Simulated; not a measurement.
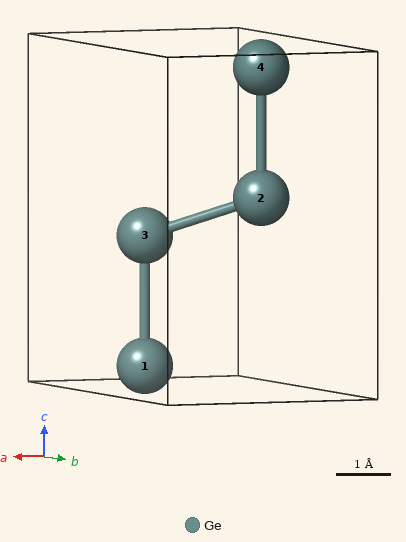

The structure (ball-and-stick view of the cell of the calculation, seen at an oblique angle; atoms are numbered from 1 in the order of the input). Near neighbours in the crystal (not all of them lie inside the picture): Ge has 4 Ge at 2.47 to 2.48 Å.

# Phonon calculation of Ge

System: Ge (P6₃/mmc, 4 atoms in the cell).
Method: DFT, PBEsol, all-electron LAPW, scalar-relativistic; harmonic phonons by finite displacements, no spin polarisation.

The structure derives from a Materials Project entry. It belongs to a series of runs on one base structure; here: volume scaled by 1.015. Figures and captions count atoms from 1; the log counts them from 0 in places.

### What the program printed
```
LAPW: plane waves up to 9.761 Å⁻¹, error target 5.0e-4 eV per atom; small_component_spin mean_spin; Ge in spheres of 1.196 Å, 22 of its electrons in bands, Dirac shells [] (how accurate: hamiltonian.pseudopotentials.lapw.basis_error, Limitations)
Engine: dft, aarch64-unknown-linux-gnu
Pseudopotentials: kind: all_electron
Pseudopotential: Ge, LAPW, valence charge 22, lapw/all_electron/scalar/gaussian/Ge, Koelling and Harmon's equation, gaussian nucleus
Functional definition: PBEsol
  exchange = pbesol_x
  correlation = pbesol_c
Crystal: 4 atoms, lattice volume = 92.678 Å³
Basis set: ecut = 363.0049241211222 eV, 1449 PW (Γ), exchange–correlation at level 2
Bands: 53, of which v1, the nominal top of the filled ones, is band 44 counted from 1 (43 counted from 0)
Symmetry: 24 space group operations
k-points: 30 of 256
Non-local potential: Ge, projectors of the file, none
Initial density: superposition of atomic densities (chi_scale 0.1, normalization cell)
Initial wavefunctions: plane waves of lowest kinetic energy (no species holds an atomic orbital)
Functional: x = pbesol(κ = 0.804, μ = 0.12345679012345678), c = pbesol(β = 0.046)
iter 1 solved again at ethr=8.89e-4 eV; its pass at ethr=1.00e-1 eV (dr2=7.82e-1 eV) is discarded
SCF iter   1: F=—  HF=-228299.507429 eV  |F-HF|=—  |Δ(HF+E_count)|=         —  Δρ=2.83e-2  dr2=7.88e-1  ethr=8.89e-4  ⟨swp⟩=2.1  Hψ=9778  notcnv=0
preconditioner: auto → Kerker (q_TF=auto, 2.705 Å⁻¹)  [metal: Δε(μ)=0.200 eV  Ē_g=23.681 eV  σ=0.100 eV  W_gap=0.46  n_scr=34 (ndim 8)  ℏωp=28.9 eV  f_vac=0.094  D(μ)=0.18/eV (n_scr^D=0)]
SCF iter   2: F=—  HF=-228299.410164 eV  |F-HF|=—  |Δ(HF+E_count)|=   9.73e-2  Δρ=1.96e-2  dr2=4.71e-1  ethr=8.89e-4  ⟨swp⟩=2.0  Hψ=4455  notcnv=0
SCF iter   3: F=—  HF=-228299.353277 eV  |F-HF|=—  |Δ(HF+E_count)|=   5.69e-2  Δρ=6.71e-3  dr2=8.60e-2  ethr=5.35e-4  ⟨swp⟩=2.0  Hψ=4701  notcnv=0
SCF iter   4: F=—  HF=-228299.284312 eV  |F-HF|=—  |Δ(HF+E_count)|=   6.90e-2  Δρ=3.79e-3  dr2=2.65e-2  ethr=9.77e-5  ⟨swp⟩=2.0  Hψ=4457  notcnv=0
SCF iter   5: F=—  HF=-228299.282150 eV  |F-HF|=—  |Δ(HF+E_count)|=         —  Δρ=1.38e-3  dr2=2.91e-3  ethr=3.01e-5  ⟨swp⟩=2.0  Hψ=4457  notcnv=0
the basis was enlarged: its passes take 466.4 KiB over the memory plan, 1 of 1 planned eigensolver slots
iter 6 solved again at ethr=2.66e-7 eV; its pass at ethr=3.30e-6 eV (dr2=2.34e-4 eV) is discarded
SCF iter   6: F=—  HF=-228299.284339 eV  |F-HF|=—  |Δ(HF+E_count)|=   2.19e-3  Δρ=4.11e-4  dr2=2.34e-4  ethr=2.66e-7  ⟨swp⟩=2.0  Hψ=7907  notcnv=0
SCF iter   7: F=—  HF=-228299.284671 eV  |F-HF|=—  |Δ(HF+E_count)|=   3.32e-4  Δρ=1.18e-4  dr2=2.04e-5  ethr=2.66e-7  ⟨swp⟩=3.0  Hψ=4713  notcnv=0
SCF iter   8: F=—  HF=-228299.284696 eV  |F-HF|=—  |Δ(HF+E_count)|=   2.52e-5  Δρ=3.30e-5  dr2=1.93e-6  ethr=2.31e-8  ⟨swp⟩=3.0  Hψ=4705  notcnv=0
SCF iter   9: F=—  HF=-228299.284697 eV  |F-HF|=—  |Δ(HF+E_count)|=   3.96e-7  Δρ=1.05e-5  dr2=1.16e-7  ethr=2.19e-9  ⟨swp⟩=3.0  Hψ=4700  notcnv=0
SCF iter  10: F=—  HF=-228299.284697 eV  |F-HF|=—  |Δ(HF+E_count)|=   1.81e-7  Δρ=4.11e-6  dr2=2.28e-8  ethr=1.32e-10  ⟨swp⟩=3.0  Hψ=4714  notcnv=0
SCF iter  11: F=—  HF=-228299.284697 eV  |F-HF|=—  |Δ(HF+E_count)|=   2.68e-8  Δρ=1.45e-6  dr2=3.49e-9  ethr=2.59e-11  ⟨swp⟩=3.0  Hψ=4712  notcnv=0
SCF iter  12: F=-228299.284697 eV  HF=-228299.284697 eV  |F-HF|=5.82e-11  |Δ(HF+E_count)|=   7.89e-9  Δρ=5.46e-7  dr2=3.88e-10  ethr=5.47e-12 (applied; sched 3.96e-12)  ⟨swp⟩=3.0  Hψ=4670  notcnv=0
SCF 1 converged in 12 iterations: F = -228299.284697 eV  dr2 = 3.88e-10
Symmetry: 2 space group operations
k-points: 78 of 256 (time reversal used)
Initial density: handed on by an earlier stage of this run
Initial wavefunctions: plane waves of lowest kinetic energy (no species holds an atomic orbital; no wavefunctions were taken with the density)
iter 1 solved again at ethr=2.06e-7 eV; its pass at ethr=1.00e-1 eV (dr2=1.81e-4 eV) is discarded
SCF iter   1: F=—  HF=-228299.284211 eV  |F-HF|=—  |Δ(HF+E_count)|=         —  Δρ=3.28e-4  dr2=1.53e-4  ethr=2.06e-7  ⟨swp⟩=5.2  Hψ=33271  notcnv=0
preconditioner: auto → none  [metal: Δε(μ)=0.160 eV  Ē_g=23.778 eV  σ=0.100 eV  W_gap=0.35  n_scr=34 (ndim 8)  ℏωp=28.9 eV  f_vac=0.183  D(μ)=0.22/eV (n_scr^D=0)]
SCF iter   2: F=—  HF=-228299.284180 eV  |F-HF|=—  |Δ(HF+E_count)|=   3.08e-5  Δρ=1.46e-4  dr2=6.11e-5  ethr=1.74e-7  ⟨swp⟩=3.0  Hψ=11842  notcnv=0
SCF iter   3: F=—  HF=-228299.284170 eV  |F-HF|=—  |Δ(HF+E_count)|=   1.02e-5  Δρ=8.69e-5  dr2=1.45e-5  ethr=6.94e-8  ⟨swp⟩=2.8  Hψ=11685  notcnv=0
SCF iter   4: F=—  HF=-228299.284168 eV  |F-HF|=—  |Δ(HF+E_count)|=   2.24e-6  Δρ=4.12e-5  dr2=2.31e-6  ethr=1.65e-8  ⟨swp⟩=2.0  Hψ=11577  notcnv=0
iter 5 solved again at ethr=1.84e-10 eV; its pass at ethr=2.62e-9 eV (dr2=1.62e-7 eV) is discarded
SCF iter   5: F=—  HF=-228299.284168 eV  |F-HF|=—  |Δ(HF+E_count)|=   2.73e-7  Δρ=1.14e-5  dr2=1.62e-7  ethr=1.84e-10  ⟨swp⟩=2.0  Hψ=20034  notcnv=0
SCF iter   6: F=—  HF=-228299.284168 eV  |F-HF|=—  |Δ(HF+E_count)|=   1.79e-8  Δρ=2.38e-6  dr2=4.03e-9  ethr=1.84e-10  ⟨swp⟩=2.1  Hψ=11581  notcnv=0
SCF iter   7: F=-228299.284168 eV  HF=-228299.284168 eV  |F-HF|=2.33e-10  |Δ(HF+E_count)|=   2.15e-9  Δρ=4.51e-7  dr2=2.09e-10  ethr=5.30e-12 (applied; sched 4.58e-12)  ⟨swp⟩=2.8  Hψ=11703  notcnv=0
SCF 2 converged in 7 iterations: F = -228299.284168 eV  dr2 = 2.09e-10
iter 1 solved again at ethr=1.99e-7 eV; its pass at ethr=1.00e-1 eV (dr2=1.75e-4 eV) is discarded
SCF iter   1: F=—  HF=-228299.284213 eV  |F-HF|=—  |Δ(HF+E_count)|=         —  Δρ=3.27e-4  dr2=1.52e-4  ethr=1.99e-7  ⟨swp⟩=5.2  Hψ=33302  notcnv=0
preconditioner: auto → none  [metal: Δε(μ)=0.110 eV  Ē_g=23.779 eV  σ=0.100 eV  W_gap=0.26  n_scr=34 (ndim 8)  ℏωp=28.9 eV  f_vac=0.183  D(μ)=0.22/eV (n_scr^D=0)]
SCF iter   2: F=—  HF=-228299.284182 eV  |F-HF|=—  |Δ(HF+E_count)|=   3.07e-5  Δρ=1.45e-4  dr2=5.99e-5  ethr=1.72e-7  ⟨swp⟩=3.0  Hψ=11840  notcnv=0
SCF iter   3: F=—  HF=-228299.284172 eV  |F-HF|=—  |Δ(HF+E_count)|=   9.96e-6  Δρ=8.65e-5  dr2=1.45e-5  ethr=6.80e-8  ⟨swp⟩=2.9  Hψ=11687  notcnv=0
SCF iter   4: F=—  HF=-228299.284170 eV  |F-HF|=—  |Δ(HF+E_count)|=   2.24e-6  Δρ=4.10e-5  dr2=2.30e-6  ethr=1.64e-8  ⟨swp⟩=2.0  Hψ=11577  notcnv=0
iter 5 solved again at ethr=1.83e-10 eV; its pass at ethr=2.61e-9 eV (dr2=1.61e-7 eV) is discarded
SCF iter   5: F=—  HF=-228299.284169 eV  |F-HF|=—  |Δ(HF+E_count)|=   2.68e-7  Δρ=1.14e-5  dr2=1.61e-7  ethr=1.83e-10  ⟨swp⟩=2.0  Hψ=20034  notcnv=0
SCF iter   6: F=—  HF=-228299.284169 eV  |F-HF|=—  |Δ(HF+E_count)|=   1.67e-8  Δρ=2.38e-6  dr2=4.01e-9  ethr=1.83e-10  ⟨swp⟩=2.0  Hψ=11580  notcnv=0
SCF iter   7: F=-228299.284169 eV  HF=-228299.284169 eV  |F-HF|=8.73e-11  |Δ(HF+E_count)|=   1.63e-9  Δρ=4.48e-7  dr2=2.10e-10  ethr=5.26e-12 (applied; sched 4.55e-12)  ⟨swp⟩=2.8  Hψ=11704  notcnv=0
SCF 3 converged in 7 iterations: F = -228299.284169 eV  dr2 = 2.10e-10
SCF converged after 12 iterations
Free energy (F): -228299.284697 eV
Harris-Foulkes:  -228299.284697 eV  (|F-HF|=5.82e-11)
Internal energy: -228299.276444 eV  (E = F + TS)
E sigma→0 (E₀):  -228299.280570 eV
Entropy (-TS):   -0.008253 eV (-2.063 meV/atom)
Fermi energy:    9.547435 eV
--- Per-component energies (eV) ---
  E_band       = -4201.734996
  E_kinetic    = 233060.923670
  E_xc         = -8511.666092
  E_electrostatic = -452848.534022  (all electrons and nuclei)
  E_smearing   = -0.008253  (= −TS)
  E_closure    = 0.000000  (closes the sum)
  E_atoms      = -228279.676078  (free atoms, spherical and without spin; not in F)
  Σ components = -228299.284697   (vs F -228299.284697, Δ=0.00e0)
  Basis errors (estimates in eV, not in F): energy 2.2e-4 per atom: plane waves 2.0e-4 (1.2e-4 summed), levels above the bands 2.8e-32, relativity 8.9e-9, radial functions 1.7e-5, core shells 3.9e-11; eigenvalues (radial functions only) 8.2e-8; not estimated: angular momenta, meshes, grids; target (lapw.basis_error) 5.0e-4; muffin-tin radii Ge 1.196 Å
--- Forces (eV/Å), atoms counted from 1 ---
  atom   1  Ge     0.00000000    -0.00000000    -0.00018427
  atom   2  Ge    -0.00000000     0.00000000    -0.00018427
  atom   3  Ge    -0.00000000    -0.00000000     0.00018427
  atom   4  Ge     0.00000000     0.00000000     0.00018427
  max |Σ_I F_I| component: 4.92e-18 eV/Å
--- Band table (eV; the first three rows and the last of 30) ---
  k-point 0: bands = ["-153.8662", "-153.8658", "-153.8646", "-153.8641", "-101.1790", "-101.1780", "-101.1775", "-101.1775", "-101.1770", "-101.1770", "-101.1725", "-101.1715", "-101.1690", "-101.1690", "-101.1685", "-101.1685", "-15.2995", "-15.2995", "-15.2642", "-15.2628", "-15.2628", "-15.2500", "-15.2386", "-15.2386", "-15.1882", "-15.1882", "-15.0700", "-15.0700", "-15.0556", "-15.0387", "-15.0373", "-15.0373", "-15.0204", "-15.0204", "-14.9914", "-14.9914", "-3.1145", "-1.0911", "2.0061", "8.0957", "8.0957", "9.3604", "9.3967", "9.4267", "9.6794", "9.6794", "11.7958", "11.7958", "12.2969", "14.0648", "14.0648", "15.4860", "16.8359"]
  k-point 1: bands = ["-153.8662", "-153.8658", "-153.8645", "-153.8642", "-101.1789", "-101.1781", "-101.1774", "-101.1774", "-101.1771", "-101.1771", "-101.1724", "-101.1716", "-101.1689", "-101.1689", "-101.1686", "-101.1686", "-15.2955", "-15.2955", "-15.2712", "-15.2712", "-15.2615", "-15.2515", "-15.2293", "-15.2293", "-15.1956", "-15.1956", "-15.0644", "-15.0644", "-15.0538", "-15.0421", "-15.0421", "-15.0418", "-15.0150", "-15.0150", "-14.9951", "-14.9951", "-2.9288", "-1.6067", "2.8957", "7.0490", "8.2586", "8.2586", "9.3241", "9.3241", "9.5620", "10.7515", "12.1583", "12.1583", "12.7720", "13.6647", "13.6647", "15.9881", "17.3321"]
  k-point 2: bands = ["-153.8660", "-153.8660", "-153.8643", "-153.8643", "-101.1785", "-101.1785", "-101.1772", "-101.1772", "-101.1772", "-101.1772", "-101.1720", "-101.1720", "-101.1687", "-101.1687", "-101.1687", "-101.1687", "-15.2848", "-15.2848", "-15.2848", "-15.2848", "-15.2559", "-15.2559", "-15.2121", "-15.2121", "-15.2121", "-15.2121", "-15.0528", "-15.0528", "-15.0528", "-15.0528", "-15.0484", "-15.0484", "-15.0045", "-15.0045", "-15.0045", "-15.0045", "-2.3908", "-2.3908", "4.7765", "4.7765", "8.7138", "8.7138", "8.7138", "8.7138", "10.1358", "10.1358", "12.8877", "12.8877", "12.8877", "12.8877", "15.0125", "15.0125", "16.8392"]
  k-point 29: bands = ["-153.8655", "-153.8655", "-153.8649", "-153.8649", "-101.1794", "-101.1794", "-101.1780", "-101.1780", "-101.1753", "-101.1753", "-101.1718", "-101.1718", "-101.1699", "-101.1699", "-101.1680", "-101.1680", "-15.3137", "-15.3137", "-15.2931", "-15.2931", "-15.2300", "-15.2300", "-15.1715", "-15.1715", "-15.1566", "-15.1566", "-15.1154", "-15.1154", "-15.0911", "-15.0911", "-15.0644", "-15.0644", "-14.9933", "-14.9933", "-14.9715", "-14.9715", "-0.1729", "-0.1729", "1.5430", "1.5430", "5.4969", "5.4969", "7.5374", "7.5374", "10.7622", "10.7622", "13.7452", "13.7452", "14.2493", "14.2493", "16.5567", "16.5567", "17.5624"]
--- Phonons: 2 displaced members + reference (amplitude 0.01 Å, Σ member SCF iterations 14) ---
  symmetry images taken by strict's conditions (phonons.symmetry_images: auto; settled by no image being taken that strict refuses)
  ASR residual: 4.739e-4 → 0.000e0 eV/Å²; symmetrization residual: 8.882e-15 eV/Å²
  largest component of a force at the reference: 1.8e-4 eV/Å
  ASR residual per site (eV/Å²): 4.74e-4 4.74e-4 4.74e-4 4.74e-4
  Γ frequencies (cm⁻¹): 0.00 0.00 0.00 52.08 52.08 205.86 228.94 265.82 265.82 277.45 279.47 279.47
  density of states and harmonic sums: on the 18×18×10 q-mesh, interpolated from the force constants of a 1×1×1 supercell (no non-analytic term)
  largest difference from the sums on the solved wave vectors: F 3.71e-1 eV, S 6.30e-4 and C_V 2.58e-4 eV/K
  zero-point energy: 0.140515 eV/cell   skipped modes (ω ≤ 0): 3   left out of the sums: 7.72e-5 of the cell's modes: C_V's classical limit lies that fraction below 3 k_B per atom; for a crystal, a wire or a layer, F and S can be off by more, and a phonons.interpolated_qmesh denser along its periods is the remedy for the sampling
```

This output came from the following input.

### Input
```yaml
crystal:
  lattice:
    - [4.02066792582, 0.0, 0.0]
    - [-2.01033396291, 3.48200056394, 0.0]
    - [0.0, 0.0, 6.61988396828]
  atoms:
    - { symbol: Ge, position: [0.666666666667, 0.333333333333, 0.062717485196] }
    - { symbol: Ge, position: [0.333333333333, 0.666666666667, 0.562717485196] }
    - { symbol: Ge, position: [0.666666666667, 0.333333333333, 0.437282514804] }
    - { symbol: Ge, position: [0.333333333333, 0.666666666667, 0.937282514804] }
kpoints:
  mp_grid: { grid: [8, 8, 4] }
scf:
  occupations: { method: fermi_dirac, width: 0.1 }
hamiltonian:
  xc: pbesol
  pseudopotentials: { kind: all_electron, lapw: { basis_error: 0.0005 } }
phonons:
  supercell: [1, 1, 1]
```

Launched with:
```bash
dft run input.yaml --threads 1 --pin off --max-ram 3072MiB --backend cpu --events-out ev --progress --plain --runs-dir out
```

### Summary

```tsv
quantity	value
outcome	converged
space group (tolerance 0.01 Å)	P6₃/mmc (194)
electrons in bands (core shells apart)	88
free energy	−228299.2847 eV
Fermi energy	9.547 eV
largest force (length of the vector)	under 0.001 eV/Å
hardware	1 thread of Arm Neoverse V1, 24 GiB of memory available, shared host
wall time	8.5 min
peak memory	0.86 GiB
```
